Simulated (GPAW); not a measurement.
# MgS with and without local fields

Niningerite (MgS), cubic, space group Fm3̄m (No. 225), with a = 5.203 Å. The response was computed with PBE in GPAW, with local fields in the random-phase approximation (RPA), on a mesh of 12 × 12 × 12 k-points, with Lorentzian lines of 0.20 eV full width, widened afterwards by a Gaussian of 0.42 eV to dampen the ripples of the k-mesh.

The dashed curve comes from the same bands and matrix elements, but takes the inner field as uniform.

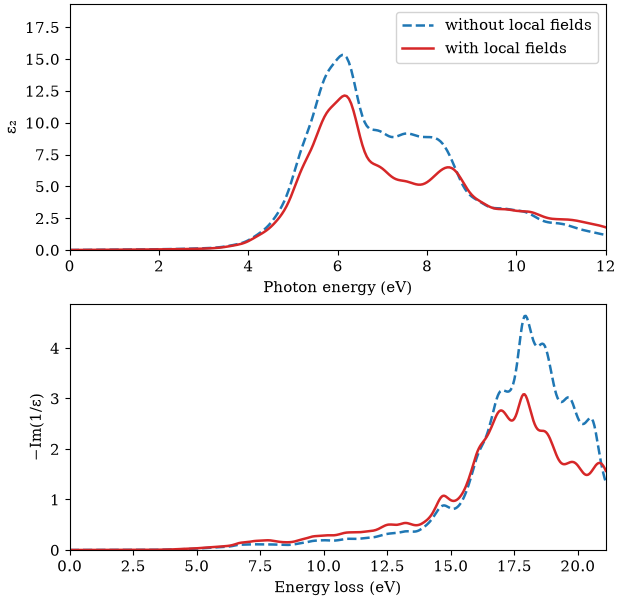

Local fields take the electrons' dielectric constant ε∞ from 5.85 to 5.01, a change of −14.4 %. Below 8.7 eV they shrink the area under ε₂ by 26 %; above it ε₂ grows, so strength moves to higher energies. The tallest peak of ε₂ stays near 6.2 eV while its height goes from 15.3 to 12.1. In the loss function the tallest peak is 3.08 high at 17.9 eV with them, 4.64 at 17.9 eV without.

Weak waves in the curves can still stem from the k-mesh. The attraction between electron and hole is left out; it would move strength to lower energies. The smallest gap of all, 2.79 eV on the mesh, is indirect; the weak absorption that sets in there needs phonons and is missing here. PBE as a rule gives too small gaps, so direct absorption probably starts at a higher energy in the real crystal.

Measured cost of this study's runs, whether or not they are used above (GPAW, PBE, MgS, 2 atoms, cutoff 500 eV), all on 1 thread of Arm Neoverse V1, shared host:

| run | k-mesh | local-field cutoff | wall time |
| --- | --- | --- | --- |
| SCF | 7×7×7 | – | 4.5 s |
| states at fixed density | 12×12×12 | – | 32 s |
| dielectric function | 12×12×12 | 60 eV | 7.3 s |

Each time is that of one step. Some steps read the files of earlier runs, which need not all be listed here.
